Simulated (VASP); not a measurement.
# Bands of RbCl along high-symmetry lines

RbCl (space group Fm3̄m, No. 225); a = 6.579 Å. These bands were taken from a PBE0 calculation by VASP (a plane-wave cutoff of 350 eV and 4 × 4 × 4 k-points). Dots are the computed points. Zero is the top of the valence band.

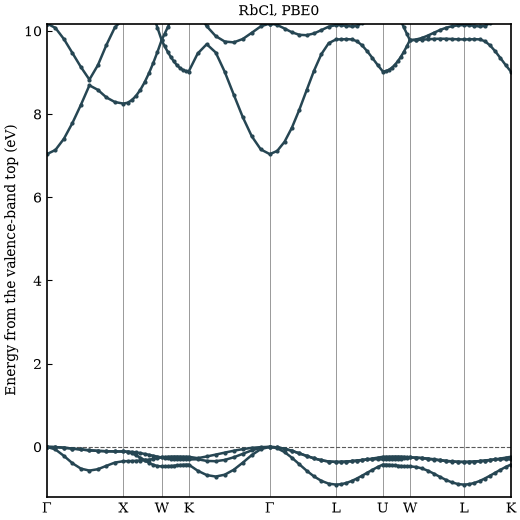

Both band edges lie at Γ on this path. The smallest gap on the path, 7.04 eV, is a vertical one to within 0.01 eV. The top valence bands (3 of them) reach down to −0.9 eV.

Measured cost: 89 s on 4 MPI ranks of Intel Xeon 6975P-C (Granite Rapids), shared host (VASP, SCF and bands, PBE0, RbCl, 2 atoms, k-mesh 4×4×4, cutoff 350 eV).
